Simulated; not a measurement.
# CH6O2Si: single-point calculation

- system: CH6O2Si, SMILES [SiH4].OC=O
- method: RKS B3LYP-D4/def2-TZVPPD

The geometry: rigid move from PBE0-D4/def2-TZVP.

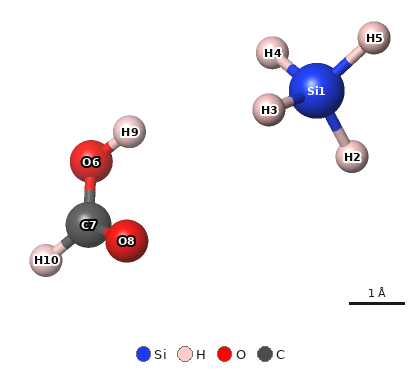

Fig. 1: The structure as given in the input (ball-and-stick view, seen at a tilt; atoms are numbered from 1 in the order of the input). Bond lengths as drawn: C–H 1.10 Å, C–O 1.20 to 1.33 Å, H–O 0.97 Å and H–Si 1.48 to 1.49 Å.

The input
```yaml
crystal:
  periodic: [false, false, false]
  atoms:
    - {symbol: Si, position_ang: [0.103080, -0.068574, -1.842323]}
    - {symbol: H, position_ang: [0.866639, -1.281490, -1.472438]}
    - {symbol: H, position_ang: [0.902522, 1.162723, -1.656996]}
    - {symbol: H, position_ang: [-1.133352, 0.011802, -1.009235]}
    - {symbol: H, position_ang: [-0.342227, -0.170707, -3.257045]}
    - {symbol: O, position_ang: [-1.114680, 0.062550, 3.485651]}
    - {symbol: C, position_ang: [0.197667, 0.156293, 3.681470]}
    - {symbol: O, position_ang: [1.024353, 0.200820, 2.816958]}
    - {symbol: H, position_ang: [-1.266449, 0.040246, 2.525111]}
    - {symbol: H, position_ang: [0.417836, 0.187128, 4.757792]}
basis:
  gaussian: {orbitals: "def2-TZVPPD.json"}
hamiltonian: {xc: {name: B3LYP}, dispersion: d4}
```

Run on 4 threads of AMD EPYC, 31 GiB of memory available, shared host.

Command:
```bash
dft run in.yaml --threads 4 --pin off --events-out ev --progress --plain --max-ram 9574MiB
```

Output
```
Functional definition: B3LYP
  name "B3LYP"
  cite "Stephens, Devlin, Chabalowski & Frisch, J. Phys. Chem. 98, 11623 (1994) doi:10.1021/j100096a001"
  cite "Becke, Phys. Rev. A 38, 3098 (1988) doi:10.1103/PhysRevA.38.3098"
  cite "Lee, Yang & Parr, Phys. Rev. B 37, 785 (1988) doi:10.1103/PhysRevB.37.785"
  cite "Vosko, Wilk & Nusair, Can. J. Phys. 58, 1200 (1980) doi:10.1139/p80-159"
  parameter a0 = 0.2
  parameter ax = 0.72
  parameter ac = 0.81
  exchange = (1 - a0 - ax)*slater_x + ax*b88_x + a0*exact_x
  correlation = (1 - ac)*vwn_rpa_c + ac*lyp_c
1211 factors; their error is unknown
mean field evaluation 1: about -13103.8062 eV, gradient 5.9e1 eV
mean field evaluation 2: about -13093.9847 eV, gradient 9.5e1 eV
mean field evaluation 4: about -13109.5100 eV, gradient 7.3e0 eV
mean field evaluation 8: about -13109.5925 eV, gradient 3.2e-1 eV
mean field evaluation 16: about -13109.6071 eV, gradient 5.4e-5 eV
mean field -13109.60711547 eV, -481.7691754826 hartree, gradient 5.4e-5 eV, S^2 0.000000; 0 other end points of the search recorded, 0 dependent functions left out
reference -13109.60745916 eV, -481.7691881129 hartree; 21, 21 occupied and 246, 246 virtual orbitals, 1211 factors
Total energy: -13109.75806090 eV, -481.7747226250 hartree
```

Results in brief

```json
{"quantity": "outcome", "value": "converged"}
{"quantity": "total energy", "value": "−13109.7581 eV"}
{"quantity": "mean-field energy", "value": "−13109.6075 eV"}
{"quantity": "dispersion energy", "value": "−0.1506 eV"}
{"quantity": "SCF solution under orbital rotations", "value": "stable"}
{"quantity": "wall time", "value": "2.8 s (CPU time 10 s)"}
{"quantity": "peak memory", "value": "0.57 GiB"}
```
